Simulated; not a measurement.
# Th2TeN2: band edges against volume, part 2 of 4

How does the volume move the gap of Th2TeN2?

DFT PBEsol, scalar-relativistic, plane waves, PAW.

So far, gap on the ground-state mesh (eV): step 2 (run at the given cell) 1.57.

## (3) Effective masses

Central differences along 13 directions give the curvature at each extremum. Two step lengths are used, which the caption names.

Input file input.yaml:

```yaml
crystal:
  lattice:
    - [-2.04695, 2.04695, 6.507]
    - [2.04695, -2.04695, 6.507]
    - [2.04695, 2.04695, -6.507]
  atoms:
    - { symbol: Th, position: [0.3368163338, 0.3368163338, 0.0] }
    - { symbol: Th, position: [0.6631836662, 0.6631836662, 0.0] }
    - { symbol: Te, position: [0.0, 0.0, 0.0] }
    - { symbol: "N", position: [0.25, 0.75, 0.5] }
    - { symbol: "N", position: [0.75, 0.25, 0.5] }
kpoints:
  mp_grid: { grid: [10, 10, 10] }
hamiltonian:
  xc: pbesol
scf:
  occupations: { method: gaussian, width: 0.01 }
  n_extra_bands: 11
output:
  eigenvalues: true
  eigenstates:
    kpoints:
      - [0.0, 0.0, 0.0]
      - [-0.002606258, 0.002606258, 0.002606258]
      - [0.002606258, -0.002606258, 0.002606258]
      - [0.00828497, 0.00828497, -0.00828497]
      - [0.0, 0.0, 0.003685805]
      - [-0.003685805, 0.003685805, 0.0]
      - [0.004015456, 0.007701261, -0.004015456]
      - [-0.007701261, -0.004015456, 0.007701261]
      [... 204 more points cut here ...]
checkpoint:
  read: start.run
  write: ck
  compress: false
  write_wavefunctions: false
  write_every: 100000
```

Started as:

```sh
> dft run input.yaml --threads 4 --pin off --max-ram 9216MiB --backend cpu --events-out ev --progress --plain --runs-dir out
```

Numbers of over 12 decimals in the logs are rounded to 6 here.

Log:

```text
Warning: checkpoint.read: basis.xc_grid differs: saved 2, current 1 (points along each axis for each point of the dense box; where the key is left out runs that use forces, runs that use the stress, dielectric runs by a finite field, finite-displacement phonons, runs of phonons.displacement_patterns under a GGA or a meta-GGA, phonons by method: dfpt, dielectric runs by the response, runs on support functions, runs on [...]
[...]
Crystal: 5 atoms, lattice volume = 109.057 Å³
Basis set: ecut = 420 eV, 2137 PW (Γ), FFT grids on a1+a3, a2+a3, a3
Bands: 36, of which v1, the nominal top of the filled ones, is band 25 counted from 1 (24 counted from 0)
Symmetry: 16 space group operations
[...]
k-points: 102 of 1000
[...]
SCF iter   1: F=—  HF=-33780.067199 eV  |F-HF|=—  |Δ(HF+E_count)|=         —  Δρ=6.43e-7  dr2=2.52e-10  ethr=6.49e-8  ⟨swp⟩=4.1  Hψ=29959  notcnv=0
eigensolver tolerance schedule: the retry pair's looser diagonalisation over-reported the residual by 128645.45 of it (diagonalisation noise at an unbounded share of the residual, at the tolerance the schedule requests for it); recorded, not acted on — ethr = c·dr2/N_el stays at c = 1.0e-1
[...]
SCF iter   2: F=-33780.067199 eV  HF=-33780.067199 eV  |F-HF|=3.64e-11  |Δ(HF+E_count)|=   5.84e-9  Δρ=4.40e-7  dr2=1.54e-10  ethr=1.00e-12  ⟨swp⟩=7.7  Hψ=15488  notcnv=0
SCF 1 converged in 2 iterations: F = -33780.067199 eV  dr2 = 1.54e-10
[...]
NSCF: frozen V_eff on 212 k-points
SCF converged after 2 iterations
Free energy (F): -33780.067199 eV
[...]
Internal energy: -33780.067199 eV  (E = F + TS)
E sigma→0 (E₀):  -33780.067199 eV
Fermi energy:    12.998304 eV
[...]
--- Band table (eV; the first three rows and the last of 102) ---
  k-point 0: bands = [... 21 lower, 10.2493, 11.4870, 12.2131, 12.2131, 13.7834, 14.7002, 14.8162, 14.8716, ... 7 higher]
  k-point 1: bands = [... 21 lower, 10.3684, 11.4489, 11.4893, 11.8846, 14.0534, 14.8807, 15.0788, 15.1073, ... 7 higher]
  k-point 2: bands = [... 21 lower, 10.3896, 10.5044, 11.1911, 11.5486, 14.3047, 14.9606, 15.0389, 15.1507, ... 7 higher]
  k-point 101: bands = [... 21 lower, 10.7039, 10.7039, 11.7989, 11.7989, 13.8807, 13.9125, 14.8718, 15.4560, ... 7 higher]
```

Run time: 14 s. Hardware: 4 threads of Arm Neoverse V2, shared host; peak memory 0.66 GiB; 53 s of CPU time.

Numbers from this step:

```yaml
gap: 1.570 eV
least_direct_gap_at_the_extrema: 1.570 eV
```

Principal masses from central differences at 0.008 and 0.03 1/Å; none where several bands meet, where no mass tensor could be fitted or where the gap at the point is too small for a parabola. Band extrema:

| band | point | k1 | k2 | k3 | valleys in the zone | degeneracy | E - E_VBM (eV) | direct gap there (eV) | m1 (m_e) | m2 (m_e) | m3 (m_e) | DOS mass of one valley (m_e) | conductivity mass (m_e) | non-parabolicity (1/eV) |
| --- | --- | --- | --- | --- | --- | --- | --- | --- | --- | --- | --- | --- | --- | --- |
| conduction | Γ | 0 | 0 | 0 | 1 | 1 | 1.57 | 1.57 | 0.416 | 0.416 | 0.736 | 0.504 | 0.487 | - |
| conduction | M | -0.5 | -0.5 | -0.5 | 1 | 1 | 1.668 | 2.082 | 0.182 | 0.182 | 6.34 | 0.594 | 0.269 | - |
| conduction | (-0.86,-0.14,0.5) | 0.1403 | -0.1403 | -0.5 | 4 | 1 | 1.676 | 2.444 | 0.523 | 1.18 | 2.62 | 1.17 | 0.956 | - |
| valence | Γ | 0 | 0 | 0 | 1 | 2 | 0 | 1.57 | - | - | - | - | - | - |

Cartesian directions of the cell. Directional masses, by row:

| band | point | branch from the edge | offset from the edge (eV) | m along 100 (m_e) | m along 010 (m_e) | m along 001 (m_e) | m along 110 (m_e) | m along 101 (m_e) | m along 011 (m_e) | m along 111 (m_e) |
| --- | --- | --- | --- | --- | --- | --- | --- | --- | --- | --- |
| conduction | Γ | 1 | 0 | 0.417 | 0.417 | 0.745 | 0.417 | 0.53 | 0.53 | 0.486 |
| conduction | M | 1 | 0 | 0.183 | 0.183 | 6.69 | 0.181 | 0.354 | 0.354 | 0.268 |
| conduction | M | 2 | 0.0318 | 0.309 | 0.309 | 0.815 | 0.315 | 0.45 | 0.45 | 0.395 |
| conduction | (-0.86,-0.14,0.5) | 1 | 0 | 0.727 | 0.727 | 2.61 | 1.18 | 1.14 | 1.14 | 1.44 |
| valence | Γ | 1 | 0 | 4.72 | 4.72 | 1.01 | 0.417 | 1.66 | 1.66 | 0.518 |
| valence | Γ | 2 | 0 | 0.13 | 0.13 | 1.01 | 0.181 | 0.23 | 0.23 | 0.25 |

The refined gap is 1.570 eV, within a few meV of the value on the ground-state mesh. Spin–orbit coupling is left out, and with these heavy atoms it can move the edges and change the masses.

## (4) Another volume, V/V0 1.05

The geometry is relaxed under the constraints or the target pressure that the input names.

The next volume of the series.

The cell differs from the one that the last finished run ended in (a 7.122 → 7.239 Å, b 7.122 → 7.239 Å, c 7.122 → 7.239 Å).

Input file input.yaml:

```yaml
crystal:
  lattice:
    - [-2.0805125226, 2.0805125226, 6.6136910938]
    - [2.0805125226, -2.0805125226, 6.6136910938]
    - [2.0805125226, 2.0805125226, -6.6136910938]
  atoms:
    - { symbol: Th, position: [0.3368163338, 0.3368163338, 0.0] }
    - { symbol: Th, position: [0.6631836662, 0.6631836662, 0.0] }
    - { symbol: Te, position: [0.0, 0.0, 0.0] }
    - { symbol: "N", position: [0.25, 0.75, 0.5] }
    - { symbol: "N", position: [0.75, 0.25, 0.5] }
kpoints:
  mp_grid: { grid: [10, 10, 10] }
hamiltonian:
  xc: pbesol
scf:
  occupations: { method: gaussian, width: 0.02 }
output:
  forces: true
  stress: true
  eigenvalues: true
relax:
  adjacent_minimum: "off"
  f_tol: 0.001
  max_steps: 60
  cell: { stress_tol: 0.02, fix: [volume] }
```

Log:

```text
[...]
Crystal: 5 atoms, lattice volume = 114.510 Å³
Basis set: ecut = 420 eV, 2211 PW (Γ), FFT grids on a1+a3, a2+a3, a3, exchange–correlation on 60×60×100 points (8 copies of the dense FFT grid, shifted against one another)
Bands: 30, of which v1, the nominal top of the filled ones, is band 25 counted from 1 (24 counted from 0)
Symmetry: 16 space group operations
[...]
cell:  # Å, volume = 114.5103 Å³
    - [-2.063850, 2.063850, 6.720912]
    - [2.063850, -2.063850, 6.720912]
    - [2.063850, 2.063850, -6.720912]
  atoms:
    - { symbol: Th, position: [0.334195, 0.334195, 0] }
    - { symbol: Th, position: [0.665805, 0.665805, 0] }
    - { symbol: Te, position: [1.0491711520080051e-19, 1.0491711520080054e-19, 0] }
    - { symbol: N, position: [0.250000, 0.750000, 0.500000] }
    - { symbol: N, position: [0.750000, 0.250000, 0.500000] }
[key lines of the parts left out:]
SCF converged after 4 iterations
Free energy (F): -33779.945235 eV
Fermi energy:    12.313682 eV
P = ⅓ Tr σ = -5.1922 GPa (-51.922 kbar)
```

Elapsed: 57 s, on 4 threads; peak memory 0.66 GiB; 3.7 min of CPU time.

Relaxation path:

| step | energy less that of the first step (eV) | largest force component (eV/Å) | pressure (GPa) | volume (Å³) |
| --- | --- | --- | --- | --- |
| 1 | 0.0000 | 0.8853 | -7.47 | 114.51 |
| 2 | 0.3314 | 3.1512 | 2.22 | 114.51 |
| 3 | -0.0441 | 0.1254 | -5.51 | 114.51 |
| 4 | -0.0448 | 0.0138 | -5.19 | 114.51 |
| 5 | -0.0448 | 0.0009 | -5.21 | 114.51 |
| 6* | -0.0451 | 0.0009 | -5.20 | 114.51 |
| 7 | -0.0451 | 0.0000 | -5.19 | 114.51 |
| 8* | -0.0451 | 0.0000 | -5.19 | 114.51 |

Relaxation steps marked * repeat the geometry before them on a plane-wave basis chosen anew for their cell, so energy and pressure can jump there. Relaxation step 2 was tried and not accepted.

The run keeps the 16 symmetry operations that it works with, so distortions that break them were not tested.

| conventional cell, symmetrised | before | after | change |
| --- | --- | --- | --- |
| a (Å) | 4.161 | 4.128 | -0.8 % |
| b (Å) | 4.161 | 4.128 | -0.8 % |
| c (Å) | 13.227 | 13.442 | +1.6 % |
| volume (Å³/atom) | 22.90 | 22.90 | +0.0 % |

The atoms that moved most (Å, as changes of fractional coordinates times the final cell):

| atom | dx | dy | dz | length |
| --- | --- | --- | --- | --- |
| Th1 | 0.000 | 0.000 | -0.035 | 0.035 |
| Th2 | 0.000 | 0.000 | 0.035 | 0.035 |

The relaxed structure:

```xyz
5
Lattice="-2.0639 2.0639 6.7209 2.0639 -2.0639 6.7209 2.0639 2.0639 -6.7209" Properties=species:S:1:pos:R:3 pbc="T T T"
Th    0.0000    0.0000    4.4922
Th    0.0000    0.0000    8.9496
Te    0.0000    0.0000    0.0000
N     2.0639    0.0000    3.3605
N     0.0000    2.0639    3.3605
```

The relaxation ends with a largest force component of 1.9e-5 eV/Å.

## (5) Bands over the whole zone, V/V0 1.05

Transport needs the bands over the whole zone. They are solved at fixed density on 12×12×12 points, with empty bands.

Input file input.yaml:

```yaml
crystal:
  lattice:
    - [-2.0638502062, 2.0638502062, 6.7209123017]
    - [2.0638502062, -2.0638502062, 6.7209123017]
    - [2.0638502062, 2.0638502062, -6.7209123017]
  atoms:
    - { symbol: Th, position: [0.3341947051, 0.3341947051, 0.0] }
    - { symbol: Th, position: [0.6658052949, 0.6658052949, 0.0] }
    - { symbol: Te, position: [0.0, 0.0, 0.0] }
    - { symbol: "N", position: [0.25, 0.75, 0.5] }
    - { symbol: "N", position: [0.75, 0.25, 0.5] }
kpoints:
  mp_grid: { grid: [10, 10, 10] }
  band_path:
    path:
      - [[0.0, 0.0, 0.0], [0.0, 0.0, 0.5], [0.25, 0.25, 0.25], [0.0, 0.5, 0.0], [0.0, 0.0, 0.0], [0.5, 0.5, -0.5], [0.27357436, 0.72642564, -0.27357436]]
      - [[-0.27357436, 0.27357436, 0.27357436], [0.0, 0.0, 0.0]]
      - [[0.0, 0.0, 0.5], [-0.04714872, 0.04714872, 0.5]]
      - [[0.5, 0.5, -0.04714872], [0.5, 0.5, -0.5]]
    npoints: 8
hamiltonian:
  xc: pbesol
scf:
  occupations: { method: gaussian, width: 0.01 }
  n_extra_bands: 11
output:
  eigenvalues: true
  boltztrap: { nscf_kmesh: [12, 12, 12] }
checkpoint:
  read: start.run
  write: ck
  compress: false
  write_wavefunctions: false
  write_every: 100000
```

Log:

```text
[...]
Crystal: 5 atoms, lattice volume = 114.510 Å³
Basis set: ecut = 420 eV, 2227 PW (Γ), FFT grids on a1+a3, a2+a3, a3
Bands: 36, of which v1, the nominal top of the filled ones, is band 25 counted from 1 (24 counted from 0)
Symmetry: 16 space group operations
[...]
k-points: 102 of 1000
[...]
SCF iter   2: F=-33779.945239 eV  HF=-33779.945239 eV  |F-HF|=1.02e-10  |Δ(HF+E_count)|=   1.46e-7  Δρ=3.14e-7  dr2=1.07e-10  ethr=1.00e-12  ⟨swp⟩=7.9  Hψ=15873  notcnv=0
SCF 1 converged in 2 iterations: F = -33779.945239 eV  dr2 = 1.07e-10
[...]
SCF converged after 2 iterations
Free energy (F): -33779.945239 eV
[...]
Internal energy: -33779.945239 eV  (E = F + TS)
E sigma→0 (E₀):  -33779.945239 eV
Fermi energy:    12.313621 eV
[...]
--- Band table (eV; the first three rows and the last of 102) ---
  k-point 0: bands = [... 21 lower, 9.6064, 10.6138, 11.4900, 11.4900, 13.1372, 13.9889, 14.0015, 14.0150, ... 7 higher]
  k-point 1: bands = [... 21 lower, 9.7339, 10.5992, 10.8027, 11.1600, 13.3705, 14.0455, 14.1948, 14.3592, ... 7 higher]
  k-point 2: bands = [... 21 lower, 9.7989, 9.9196, 10.4019, 10.7658, 13.6316, 14.1822, 14.1951, 14.2862, ... 7 higher]
  k-point 101: bands = [... 21 lower, 9.9297, 9.9297, 11.1763, 11.1763, 13.2322, 13.2967, 14.0017, 14.5844, ... 7 higher]
```

Elapsed: 14 s, on 4 threads; peak memory 0.63 GiB; 54 s of CPU time.

Electronic bands along the path, in eV, zero at the Fermi level of the run; v1 is the highest filled band, c1 the lowest empty one:

| point | v4 | v3 | v2 | v1 | c1 | c2 | c3 | c4 |
| --- | --- | --- | --- | --- | --- | --- | --- | --- |
| Γ | -2.71 | -1.70 | -0.82 | -0.82 | 0.82 | 1.68 | 1.69 | 1.70 |
| X | -2.67 | -2.05 | -1.96 | -1.94 | 1.01 | 1.51 | 1.60 | 2.12 |
| P | -2.67 | -2.11 | -1.95 | -1.95 | 1.01 | 1.58 | 1.68 | 1.68 |
| N | -2.95 | -2.52 | -2.36 | -1.06 | 1.43 | 1.71 | 1.90 | 2.13 |
| Γ | -2.71 | -1.70 | -0.82 | -0.82 | 0.82 | 1.68 | 1.69 | 1.70 |
| M | -2.38 | -2.38 | -1.14 | -1.14 | 0.92 | 0.98 | 1.69 | 2.27 |
| S | -2.90 | -2.63 | -2.28 | -1.12 | 1.67 | 1.68 | 1.88 | 2.25 |
| jump to S0 | -2.90 | -2.63 | -2.28 | -1.12 | 1.67 | 1.68 | 1.88 | 2.25 |
| Γ | -2.71 | -1.70 | -0.82 | -0.82 | 0.82 | 1.68 | 1.69 | 1.70 |
| jump to X | -2.67 | -2.05 | -1.96 | -1.94 | 1.01 | 1.51 | 1.60 | 2.12 |
| R | -2.64 | -2.03 | -2.01 | -1.88 | 0.98 | 1.51 | 1.61 | 2.11 |
| jump to G | -2.64 | -2.03 | -2.01 | -1.88 | 0.98 | 1.51 | 1.61 | 2.11 |
| M | -2.38 | -2.38 | -1.14 | -1.14 | 0.92 | 0.98 | 1.69 | 2.27 |

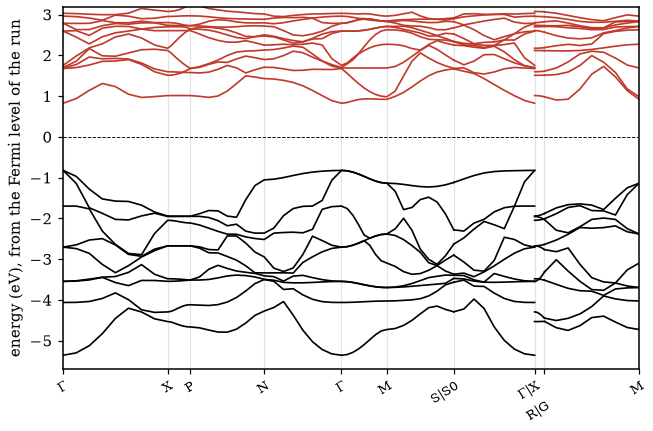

Electronic bands along the path; lines of filled and empty bands in two colours.

On this path the gap is direct, 1.65 eV, with the valence top at Γ and the conduction bottom at Γ.

## (6) Effective masses, V/V0 1.05

input.yaml, the sections that differ from step 5:

```yaml
kpoints:
  mp_grid: { grid: [10, 10, 10] }
output:
  eigenvalues: true
  eigenstates:
    kpoints:
      - [0.0, 0.0, 0.0]
      - [-0.002627776, 0.002627776, 0.002627776]
      - [0.002627776, -0.002627776, 0.002627776]
      - [0.008557331, 0.008557331, -0.008557331]
      - [0.0, 0.0, 0.003716236]
      - [-0.003716236, 0.003716236, 0.0]
      - [0.004192829, 0.007909065, -0.004192829]
      - [-0.007909065, -0.004192829, 0.007909065]
      [... 204 more points cut here ...]
# crystal, hamiltonian, scf, checkpoint: as in step 5
```

Log:

```text
[...]
Crystal: 5 atoms, lattice volume = 114.510 Å³
Basis set: ecut = 420 eV, 2227 PW (Γ), FFT grids on a1+a3, a2+a3, a3
Bands: 36, of which v1, the nominal top of the filled ones, is band 25 counted from 1 (24 counted from 0)
Symmetry: 16 space group operations
[...]
k-points: 102 of 1000
[...]
--- Band table (eV; the first three rows and the last of 102) ---
  k-point 0: bands = [... 21 lower, 9.6064, 10.6138, 11.4900, 11.4900, 13.1372, 13.9889, 14.0015, 14.0150, ... 7 higher]
  k-point 1: bands = [... 21 lower, 9.7339, 10.5992, 10.8027, 11.1600, 13.3705, 14.0455, 14.1948, 14.3592, ... 7 higher]
  k-point 2: bands = [... 21 lower, 9.7989, 9.9196, 10.4019, 10.7658, 13.6316, 14.1822, 14.1951, 14.2862, ... 7 higher]
  k-point 101: bands = [... 21 lower, 9.9297, 9.9297, 11.1763, 11.1763, 13.2322, 13.2967, 14.0017, 14.5844, ... 7 higher]
[key lines of the parts left out:]
SCF converged after 2 iterations
Free energy (F): -33779.945239 eV
Fermi energy:    12.313621 eV
```

The job ended after 14 s (4 threads; peak memory 0.68 GiB).

Principal masses from central differences at 0.008 and 0.03 1/Å; none where several bands meet, where no mass tensor could be fitted or where the gap at the point is too small for a parabola. Band extrema:

| band | point | k1 | k2 | k3 | valleys in the zone | degeneracy | E - E_VBM (eV) | direct gap there (eV) | m1 (m_e) | m2 (m_e) | m3 (m_e) | DOS mass of one valley (m_e) | conductivity mass (m_e) | non-parabolicity (1/eV) |
| --- | --- | --- | --- | --- | --- | --- | --- | --- | --- | --- | --- | --- | --- | --- |
| conduction | Γ | 0 | 0 | 0 | 1 | 1 | 1.647 | 1.647 | 0.473 | 0.473 | 0.645 | 0.525 | 0.519 | - |
| conduction | (0.13,0.87,-0.5) | 0.1281 | -0.1286 | -0.4997 | 4 | 1 | 1.712 | 2.587 | 0.62 | 1.38 | 2.45 | 1.28 | 1.09 | - |
| conduction | M | -0.5 | -0.5 | -0.5 | 1 | 1 | 1.742 | 2.056 | 0.182 | 0.182 | 5.43 | 0.564 | 0.268 | - |
| valence | Γ | 0 | 0 | 0 | 1 | 2 | 0 | 1.647 | - | - | - | - | - | - |

At V/V0 = 1.05 the gap is 1.65 eV, from Γ to Γ, against 1.57 eV (Γ to Γ) at 1.

## (7) Another volume, V/V0 1.025

The next volume of the series.

The cell differs from the one that the last finished run ended in (a 7.327 → 7.181 Å, b 7.327 → 7.181 Å, c 7.327 → 7.181 Å, α 147.3 → 146.6°, β 147.3 → 146.6°, γ 46.9 → 48.0°).

Input file input.yaml:

```yaml
crystal:
  lattice:
    - [-2.0638677093, 2.0638677093, 6.5607792983]
    - [2.0638677093, -2.0638677093, 6.5607792983]
    - [2.0638677093, 2.0638677093, -6.5607792983]
  atoms:
    - { symbol: Th, position: [0.3368163338, 0.3368163338, 0.0] }
    - { symbol: Th, position: [0.6631836662, 0.6631836662, 0.0] }
    - { symbol: Te, position: [0.0, 0.0, 0.0] }
    - { symbol: "N", position: [0.25, 0.75, 0.5] }
    - { symbol: "N", position: [0.75, 0.25, 0.5] }
kpoints:
  mp_grid: { grid: [10, 10, 10] }
hamiltonian:
  xc: pbesol
scf:
  occupations: { method: gaussian, width: 0.02 }
output:
  forces: true
  stress: true
  eigenvalues: true
  write_density: true
  write_potential: true
  elf: true
  volumetric_format: npy
relax:
  adjacent_minimum: "off"
  f_tol: 0.001
  max_steps: 60
  cell: { stress_tol: 0.02, fix: [volume] }
```

Log:

```text
[...]
Crystal: 5 atoms, lattice volume = 111.784 Å³
Basis set: ecut = 420 eV, 2177 PW (Γ), FFT grids on a1−a2, a2, a1+a3, exchange–correlation on 80×96×60 points (8 copies of the dense FFT grid, shifted against one another)
Bands: 30, of which v1, the nominal top of the filled ones, is band 25 counted from 1 (24 counted from 0)
Symmetry: 16 space group operations
[...]
cell:  # Å, volume = 111.7839 Å³
    - [-2.052534, 2.052534, 6.633436]
    - [2.052534, -2.052534, 6.633436]
    - [2.052534, 2.052534, -6.633436]
  atoms:
    - { symbol: Th, position: [0.335503, 0.335503, 0] }
    - { symbol: Th, position: [0.664497, 0.664497, 0] }
    - { symbol: Te, position: [0, 0, 0] }
    - { symbol: N, position: [0.25, 0.75, 0.5] }
    - { symbol: N, position: [0.75, 0.25, 0.5] }
[key lines of the parts left out:]
SCF converged after 4 iterations
Free energy (F): -33780.020890 eV
Fermi energy:    12.646366 eV
P = ⅓ Tr σ = -3.6696 GPa (-36.696 kbar)
```

It took 71 s on 4 threads; peak memory 0.66 GiB; 4.6 min of CPU time.

Relaxation path:

| step | energy less that of the first step (eV) | largest force component (eV/Å) | pressure (GPa) | volume (Å³) |
| --- | --- | --- | --- | --- |
| 1 | 0.0000 | 0.4637 | -4.97 | 111.78 |
| 2 | 0.0733 | 1.5281 | -0.17 | 111.78 |
| 3 | -0.0140 | 0.0619 | -3.87 | 111.78 |
| 4 | -0.0144 | 0.0025 | -3.68 | 111.78 |
| 5 | -0.0144 | 0.0015 | -3.68 | 111.78 |
| 6 | -0.0144 | 0.0000 | -3.68 | 111.78 |
| 7* | -0.0145 | 0.0000 | -3.68 | 111.78 |
| 8 | -0.0145 | 0.0000 | -3.67 | 111.78 |
| 9* | -0.0145 | 0.0000 | -3.67 | 111.78 |

Relaxation steps marked * repeat the geometry before them on a plane-wave basis chosen anew for their cell, so energy and pressure can jump there. Relaxation step 2 was tried and not accepted.

The run keeps the 16 symmetry operations that it works with, so distortions that break them were not tested.

| conventional cell, symmetrised | before | after | change |
| --- | --- | --- | --- |
| a (Å) | 4.128 | 4.105 | -0.5 % |
| b (Å) | 4.128 | 4.105 | -0.5 % |
| c (Å) | 13.122 | 13.267 | +1.1 % |
| volume (Å³/atom) | 22.36 | 22.36 | -0.0 % |

The atoms that moved most (Å, as changes of fractional coordinates times the final cell):

| atom | dx | dy | dz | length |
| --- | --- | --- | --- | --- |
| Th2 | 0.000 | 0.000 | 0.017 | 0.017 |
| Th1 | 0.000 | 0.000 | -0.017 | 0.017 |

The relaxation ends with a largest force component of 2.0e-5 eV/Å.

[end of part 2 of 4]

[Launcher and loader lines and one remark on files are left out of these logs.]

[Logs are printed without paths, hosts, clocks, repeated set-up lines and the standing remarks that a program may print on its own settings, such as how far it seeks lower states.]

[Hosts, paths, dates, database ids (printed as entryN), source tags and the programs' standing remarks are cut or masked in the printed files.]
